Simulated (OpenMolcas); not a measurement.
Multiconfigurational calculation, with input and output: Tm³⁺

Tm³⁺. Computed at this level: state-averaged CASSCF, active space 12 electrons in the shell 4f, basis ANO-RCC-MB, DKH2 scalar Hamiltonian, spin-orbit coupling by RASSI with atomic mean-field integrals (OpenMolcas).

### Input file
```
&GATEWAY
Coord
1

Tm 0.0 0.0 0.0
Basis=ANO-RCC-MB
Group=XYZ
NoMove
AngMom=0.0 0.0 0.0
AMFI
&SEWARD
&RASSCF
FileOrb=start.orb
Symmetry=1
Spin=3
nActEl=12 0 0
Inactive=15 12
Ras2=0 7
CIRoot=21 21 1
SDav=21
CIMx=300
Iter=120 100
PrWF=0.3
OrbListing=Nothing
MaxOrb=0
Atom
>>> COPY $Project.JobIph JOB001
&RASSCF
FileOrb=start.orb
Symmetry=1
Spin=1
nActEl=12 0 0
Inactive=15 12
Ras2=0 7
CIRoot=28 28 1
SDav=28
CIMx=300
Iter=120 100
PrWF=0.3
OrbListing=Nothing
MaxOrb=0
Atom
>>> COPY $Project.JobIph JOB002
&RASSI
NrOfJobIphs=2 18 27
1 2 3 4 5 6 7 8 9 10 11 12 13 14 15 16 17 18
1 2 3 4 5 6 7 8 9 10 11 12 13 14 15 16 17 18 19 20 21 22 23 24 25 26 27
IphNames
JOB001
JOB002
EJob
SpinOrbit
DIPRint=1.0
SOCoupling=1000.0
Subsets=2
MEES
Property=10
'ANGMOM' 1 'ANGMOM' 2 'ANGMOM' 3 'MLTPL  1' 1 'MLTPL  1' 2 'MLTPL  1' 3
'AMFI' 1 'AMFI' 2 'AMFI' 3 'MLTPL  2' 6
SOProperty=3
'ANGMOM' 1 'ANGMOM' 2 'ANGMOM' 3
```

The file start.orb holds starting orbitals from an earlier step. A driver script formed the levels outside the program, from RASSI's spin-orbit matrix and the active-space energies, averaged over the components of each term or state.

Hardware: 1 thread of Arm Neoverse V1, 24 GiB of memory available, shared host.

Run as:
```bash
OMP_NUM_THREADS=1 MOLCAS_MEM=2252 MOLCAS_PROJECT=a pymolcas a.inp > a.log  # once for each step of the input, in one work folder
```

### Output (extracts)
```
--- SEWARD ---
Basis set label: TM.ANO-RCC...6S5P3D1F.

      Electronic valence basis set:
      ------------------
      Associated Effective Charge  69.000000 au
      Associated Actual Charge     69.000000 au
      Nuclear Model: Point charge

      Shell  nPrim  nBasis  Cartesian Spherical Contaminant
         s      25       6        X
         p      22       5        X
         d      15       3                 X
         f      11       1                 X
                  Relativistic Douglas-Kroll-Hess integrals:
                    - DKH order of Hamiltonian: 2
                    - DKH order of Properties : 0
                  Atomic mean-field integrals
--- RASSCF ---
Wave function specifications:
      -----------------------------

      Number of closed shell electrons          54
      Number of electrons in active shells      12
      Max number of holes in RAS1 space          0
      Max nr of electrons in RAS3 space          0
      Number of inactive orbitals               27
      Number of active orbitals                  7
      Number of secondary orbitals               9
      Spin quantum number                      1.0
      State symmetry                             1
Orbital specifications:
      -----------------------

      Symmetry species                           1   2
                                                ag  au
      Frozen orbitals                            0   0
      Inactive orbitals                         15  12
      Active orbitals                            0   7
      RAS1 orbitals                              0   0
      RAS2 orbitals                              0   7
      RAS3 orbitals                              0   0
      Secondary orbitals                         6   3
      Deleted orbitals                           0   0
      Number of basis functions                 21  22
      Number of CSFs                            21
      Number of root(s) required                21
      Iter CI   SX   CI       RASSCF       Energy    max ROT     max BLB   max BLB  Level Ln srch  Step   QN
          iter iter root      energy       change     param      element    value   shift minimum  type update
 Nr of preliminary CI iterations:   1
      Total energies have been shifted. Add               -13000.00 au
        1   1    5    0  -553.16996963    0.00E+00  -6.68E-02   10  20 2  2.74E-01*  0.00   0.00    SX    NO
        2   1    4    0  -553.24688979   -7.69E-02*  5.10E-03   15  16 1  2.14E-02*  0.00   0.00    SX    NO
        3   1    4    0  -553.24740332   -5.14E-04* -4.92E-04   15  16 1  2.11E-03*  0.00   0.00    SX    NO
        4   1    3    0  -553.24740824   -4.92E-06*  4.86E-05   15  16 1  2.10E-04*  0.00   0.00    SX    NO
        5   1    3    0  -553.24740829   -4.89E-08* -5.37E-06   15  16 1  2.09E-05   0.00   1.11    QN   YES
        6   1    1    0  -553.24740829   -4.75E-10   1.84E-11    9  22 2 -1.99E-08   0.00   1.00    QN   YES
      Convergence after  6 iterations
        7   1    1    0  -553.24740829   -2.91E-11   1.84E-11    7  20 2 -1.99E-08   0.00   1.00    QN   YES
      Natural orbitals and occupation numbers for root  1
      sym 2:   1.929037   1.357423   2.000000   1.929037   1.713540   1.357423   1.713540
      Natural orbitals and occupation numbers for root  2
      sym 2:   1.361891   1.702147   1.935962   1.361891   2.000000   1.702147   1.935962
      Natural orbitals and occupation numbers for root  3
      sym 2:   1.624467   1.401414   2.000000   1.401414   1.624467   1.974119   1.974119
::    RASSCF root number  1 Total energy: -13553.28228732
::    RASSCF root number  2 Total energy: -13553.28228732
::    RASSCF root number  3 Total energy: -13553.28228732
::    RASSCF root number  4 Total energy: -13553.28228732
::    RASSCF root number  5 Total energy: -13553.28228732
::    RASSCF root number  6 Total energy: -13553.28228732
::    RASSCF root number  7 Total energy: -13553.28228732
::    RASSCF root number  8 Total energy: -13553.28228732
::    RASSCF root number  9 Total energy: -13553.28228732
::    RASSCF root number 10 Total energy: -13553.28228732
::    RASSCF root number 11 Total energy: -13553.28228732
::    RASSCF root number 12 Total energy: -13553.24740829
::    RASSCF root number 13 Total energy: -13553.24740829
::    RASSCF root number 14 Total energy: -13553.24740829
::    RASSCF root number 15 Total energy: -13553.24740829
::    RASSCF root number 16 Total energy: -13553.24740829
::    RASSCF root number 17 Total energy: -13553.24740829
::    RASSCF root number 18 Total energy: -13553.24740829
::    RASSCF root number 19 Total energy: -13553.11951849
::    RASSCF root number 20 Total energy: -13553.11951849
::    RASSCF root number 21 Total energy: -13553.11951849
--- RASSCF ---
Wave function specifications:
      -----------------------------

      Number of closed shell electrons          54
      Number of electrons in active shells      12
      Max number of holes in RAS1 space          0
      Max nr of electrons in RAS3 space          0
      Number of inactive orbitals               27
      Number of active orbitals                  7
      Number of secondary orbitals               9
      Spin quantum number                      0.0
      State symmetry                             1
Orbital specifications:
      -----------------------

      Symmetry species                           1   2
                                                ag  au
      Frozen orbitals                            0   0
      Inactive orbitals                         15  12
      Active orbitals                            0   7
      RAS1 orbitals                              0   0
      RAS2 orbitals                              0   7
      RAS3 orbitals                              0   0
      Secondary orbitals                         6   3
      Deleted orbitals                           0   0
      Number of basis functions                 21  22
      Number of CSFs                            28
      Number of root(s) required                28
      Iter CI   SX   CI       RASSCF       Energy    max ROT     max BLB   max BLB  Level Ln srch  Step   QN
          iter iter root      energy       change     param      element    value   shift minimum  type update
 Nr of preliminary CI iterations:   1
      Total energies have been shifted. Add               -13000.00 au
        1   1    1    0  -553.16565431    0.00E+00   0.00E+00    7  20 2 -1.99E-08   0.00   0.00    SX    NO
        2   1    1    0  -553.16565431   -1.09E-11   0.00E+00    7  20 2 -1.99E-08   0.00   0.00    SX    NO
        3   1    1    0  -553.16565431   -7.28E-12   0.00E+00    7  20 2 -1.99E-08   0.00   0.00    SX    NO
        4   1    1    0  -553.16565431   -7.28E-12   0.00E+00    7  20 2 -1.99E-08   0.00   0.00    SX    NO
      Convergence after  4 iterations
        5   1    1    0  -553.16565431    9.09E-12   0.00E+00    7  20 2 -1.99E-08   0.00   0.00    SX    NO
      Natural orbitals and occupation numbers for root  1
      sym 2:   1.582583   1.166017   1.855835   1.675814   1.922803   1.837866   1.959083
      Natural orbitals and occupation numbers for root  2
      sym 2:   1.414305   1.976377   1.961431   1.996442   1.216421   1.806982   1.628042
      Natural orbitals and occupation numbers for root  3
      sym 2:   1.999649   1.890267   1.968623   1.219629   1.199078   1.794857   1.927898
::    RASSCF root number  1 Total energy: -13553.24282890
::    RASSCF root number  2 Total energy: -13553.24282890
::    RASSCF root number  3 Total energy: -13553.24282890
::    RASSCF root number  4 Total energy: -13553.24282890
::    RASSCF root number  5 Total energy: -13553.24282890
::    RASSCF root number  6 Total energy: -13553.24282890
::    RASSCF root number  7 Total energy: -13553.24282890
::    RASSCF root number  8 Total energy: -13553.24282890
::    RASSCF root number  9 Total energy: -13553.24282890
::    RASSCF root number 10 Total energy: -13553.15952010
::    RASSCF root number 11 Total energy: -13553.15952010
::    RASSCF root number 12 Total energy: -13553.15952010
::    RASSCF root number 13 Total energy: -13553.15952010
::    RASSCF root number 14 Total energy: -13553.15952010
::    RASSCF root number 15 Total energy: -13553.13345137
::    RASSCF root number 16 Total energy: -13553.13345137
::    RASSCF root number 17 Total energy: -13553.13345137
::    RASSCF root number 18 Total energy: -13553.13345137
::    RASSCF root number 19 Total energy: -13553.13345137
::    RASSCF root number 20 Total energy: -13553.13345137
::    RASSCF root number 21 Total energy: -13553.13345137
::    RASSCF root number 22 Total energy: -13553.13345137
::    RASSCF root number 23 Total energy: -13553.13345137
::    RASSCF root number 24 Total energy: -13553.13345137
::    RASSCF root number 25 Total energy: -13553.13345137
::    RASSCF root number 26 Total energy: -13553.13345137
::    RASSCF root number 27 Total energy: -13553.13345137
::    RASSCF root number 28 Total energy: -13552.92039239
--- RASSI ---
SPIN-FREE ENERGIES:
  (Shifted by EMIN (a.u.) =     -13553.2822873226)

 SF State       Relative EMIN(au)   Rel lowest level(eV)    D:o, cm**(-1)      L_eff

     1             0.0000000000        0.0000000000              0.0000         5.0
     2             0.0000000000        0.0000000000              0.0000         5.0
     3             0.0000000000        0.0000000000              0.0000         5.0
     4             0.0000000000        0.0000000000              0.0000         5.0
     5             0.0000000000        0.0000000000              0.0000         5.0
     6             0.0000000000        0.0000000000              0.0000         5.0
     7             0.0000000000        0.0000000000              0.0000         5.0
     8             0.0000000000        0.0000000000              0.0000         5.0
     9             0.0000000000        0.0000000000              0.0000         5.0
    10             0.0000000000        0.0000000000              0.0000         5.0
    11             0.0000000000        0.0000000000              0.0000         5.0
    12             0.0348790363        0.9491069300           7655.0636         3.0
    13             0.0348790363        0.9491069300           7655.0636         3.0
    14             0.0348790363        0.9491069300           7655.0636         3.0
    15             0.0348790363        0.9491069300           7655.0636         3.0
    16             0.0348790363        0.9491069300           7655.0636         3.0
    17             0.0348790363        0.9491069300           7655.0636         3.0
    18             0.0348790363        0.9491069300           7655.0636         3.0
    19             0.0394584259        1.0737184670           8660.1235         4.0
    20             0.0394584259        1.0737184670           8660.1235         4.0
    21             0.0394584259        1.0737184670           8660.1235         4.0
    22             0.0394584259        1.0737184670           8660.1235         4.0
    23             0.0394584259        1.0737184670           8660.1235         4.0
    24             0.0394584259        1.0737184670           8660.1235         4.0
    25             0.0394584259        1.0737184670           8660.1235         4.0
    26             0.0394584259        1.0737184670           8660.1235         4.0
    27             0.0394584259        1.0737184670           8660.1235         4.0
    28             0.1227672197        3.3406662324          26944.2903         2.0
    29             0.1227672197        3.3406662324          26944.2903         2.0
    30             0.1227672197        3.3406662324          26944.2903         2.0
    31             0.1227672197        3.3406662324          26944.2903         2.0
    32             0.1227672197        3.3406662324          26944.2903         2.0
    33             0.1488359561        4.0500326894          32665.7166         6.0
    34             0.1488359561        4.0500326894          32665.7166         6.0
    35             0.1488359561        4.0500326894          32665.7166         6.0
    36             0.1488359561        4.0500326894          32665.7166         6.0
    37             0.1488359561        4.0500326894          32665.7166         6.0
    38             0.1488359561        4.0500326894          32665.7166         6.0
    39             0.1488359561        4.0500326894          32665.7166         6.0
    40             0.1488359561        4.0500326894          32665.7166         6.0
Eigenvalues of complex Hamiltonian:
   -----------------------------------
  (Shifted by EMIN (a.u.) =     -13553.2822873226)

 SO State       Relative EMIN(au)   Rel lowest level(eV)    D:o, cm**(-1)     J-value

     1            -0.0303866871        0.0000000000              0.0000         5.7
     2            -0.0303866871        0.0000000000              0.0000         5.7
     3            -0.0303866871        0.0000000000              0.0000         5.2
     4            -0.0303866871        0.0000000000              0.0000         4.6
     5            -0.0303866871        0.0000000000              0.0000         4.9
     6            -0.0303866871        0.0000000000              0.0000         3.4
     7            -0.0303866871        0.0000000000              0.0000         5.2
     8            -0.0303866871        0.0000000000              0.0000         4.9
     9            -0.0303866871        0.0000000000              0.0000         4.9
    10            -0.0303866871        0.0000000000              0.0000         5.2
    11            -0.0303866871        0.0000000000              0.0000         4.1
    12            -0.0303866871        0.0000000000              0.0000         4.8
    13            -0.0303866871        0.0000000000              0.0000         3.4
    14            -0.0008386750        0.8040423699           6485.0391         3.2
    15            -0.0008386750        0.8040423699           6485.0391         2.8
    16            -0.0008386750        0.8040423699           6485.0391         3.8
    17            -0.0008386750        0.8040423698           6485.0391         2.6
    18            -0.0008386750        0.8040423699           6485.0391         3.0
    19            -0.0008386750        0.8040423698           6485.0391         3.7
    20            -0.0008386750        0.8040423698           6485.0391         3.6
    21            -0.0008386750        0.8040423699           6485.0391         3.1
    22            -0.0008386750        0.8040423699           6485.0391         2.7
    23             0.0058483288        0.9860050126           7952.6668         4.3
    24             0.0058483288        0.9860050126           7952.6668         3.6
    25             0.0058483288        0.9860050126           7952.6668         4.2
    26             0.0058483288        0.9860050126           7952.6668         3.4
    27             0.0058483288        0.9860050126           7952.6668         4.6
    28             0.0058483288        0.9860050126           7952.6668         3.6
    29             0.0058483288        0.9860050126           7952.6668         3.8
    30             0.0058483288        0.9860050126           7952.6668         4.5
    31             0.0058483288        0.9860050126           7952.6668         4.0
    32             0.0058483288        0.9860050126           7952.6668         3.8
    33             0.0058483288        0.9860050126           7952.6668         4.0
    34             0.0275882251        1.5775777299          12724.0225         3.0
    35             0.0275882251        1.5775777299          12724.0225         3.4
    36             0.0275882251        1.5775777300          12724.0225         3.7
    37             0.0275882251        1.5775777299          12724.0225         2.9
    38             0.0275882251        1.5775777300          12724.0225         3.1
    39             0.0275882251        1.5775777298          12724.0225         3.0
    40             0.0275882251        1.5775777299          12724.0225         3.3
    41             0.0275882251        1.5775777299          12724.0225         3.6
Weights of the five most important spin-orbit-free states for each spin-orbit state.

 SO State  Total energy (au)           Spin-free states, spin, and weights
 -------------------------------------------------------------------------------------------------------
    1        -0.030387      11 1.0  0.4580   10 1.0  0.4532    9 1.0  0.0423    7 1.0  0.0137    6 1.0  0.0106
    2        -0.030387      10 1.0  0.4589   11 1.0  0.3998    8 1.0  0.0390    7 1.0  0.0351    6 1.0  0.0249
    3        -0.030387       9 1.0  0.4031    8 1.0  0.3761   10 1.0  0.1802   11 1.0  0.0087    7 1.0  0.0083
    4        -0.030387       2 1.0  0.2372    4 1.0  0.1941    5 1.0  0.1335    1 1.0  0.1325    3 1.0  0.1238
    5        -0.030387       3 1.0  0.2295    2 1.0  0.1926    5 1.0  0.1777    7 1.0  0.1581    1 1.0  0.0859
    6        -0.030387       4 1.0  0.2311    1 1.0  0.1714    3 1.0  0.1484    5 1.0  0.1298    6 1.0  0.1122
    7        -0.030387       5 1.0  0.3455    1 1.0  0.2077    6 1.0  0.1385    4 1.0  0.0831    2 1.0  0.0751
    8        -0.030387       6 1.0  0.3033    7 1.0  0.2417    9 1.0  0.1950    8 1.0  0.0816   11 1.0  0.0498
    9        -0.030387       7 1.0  0.2788    8 1.0  0.2195    6 1.0  0.2174    9 1.0  0.0930   11 1.0  0.0597
   10        -0.030387       8 1.0  0.3614    9 1.0  0.3355   11 1.0  0.1744    7 1.0  0.0426    6 1.0  0.0401
   11        -0.030387       1 1.0  0.2539    5 1.0  0.2231    2 1.0  0.1640    7 1.0  0.1092    3 1.0  0.1031
   12        -0.030387       3 1.0  0.3646    4 1.0  0.1542    1 1.0  0.1458    2 1.0  0.1424    6 1.0  0.1094
```

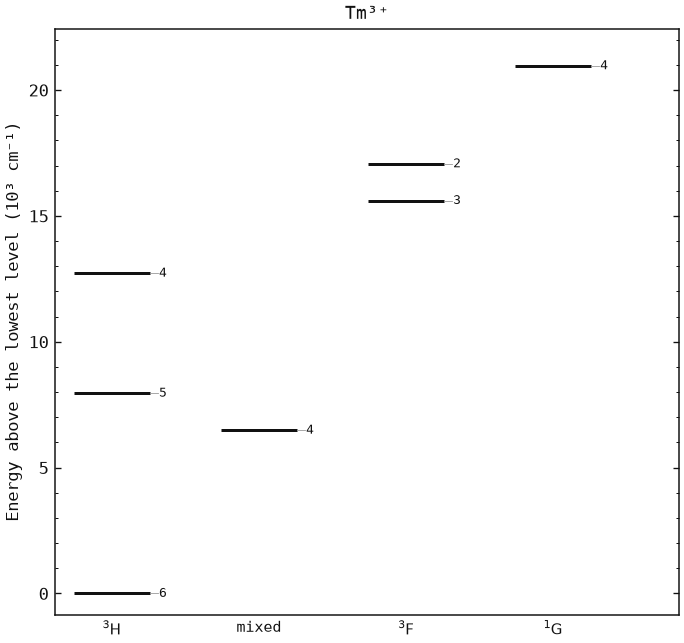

**Figure 1.** Level diagram of Tm³⁺. The lowest level is 4f¹² ³H₆. The first excited level, 4f¹² J = 4 (even, mixed, level 2), lies at 6,490 cm⁻¹. The ground term spreads over 12,700 cm⁻¹ in the order J = 6, 5, 4, an inverted multiplet. All levels drawn have even parity, so no electric dipole line joins them. The leading LS term holds 79 % of a level on average, 99 % of the ground level. The ground level has g = 1.166. Spin-orbit coupling puts the ground level 6,670 cm⁻¹ below the lowest spin-free term.

```tsv
Configuration	Level	E (cm⁻¹)
4f¹²	³H₆	0
4f¹²	J = 4 (even, mixed)	6,485
4f¹²	³H₅	7,953
4f¹²	³H₄	12,720
4f¹²	³F₃	15,610
4f¹²	³F₂	17,070
4f¹²	¹G₄	20,960
```

### Results in brief

- outcome: converged
- lowest level: 4f¹² ³H₆
- first excited level: 4f¹² J = 4 (even, mixed, level 2), 6,485 cm⁻¹
- energy of the lowest spin-free term: −13553.28229 hartree
- energy of the lowest spin-orbit level: −13553.31267 hartree
- largest spread among components of a term: 0.0 cm⁻¹
- wall time: 8.9 s

### Notes

Without dynamic correlation the splittings between terms come out too large, often by 20 to 50 %. Limits: small basis contracted for the neutral atom, rough for a high charge; only configurations of the active space are included; spin-free states above about 36,000 cm⁻¹ are left out of the spin-orbit step.
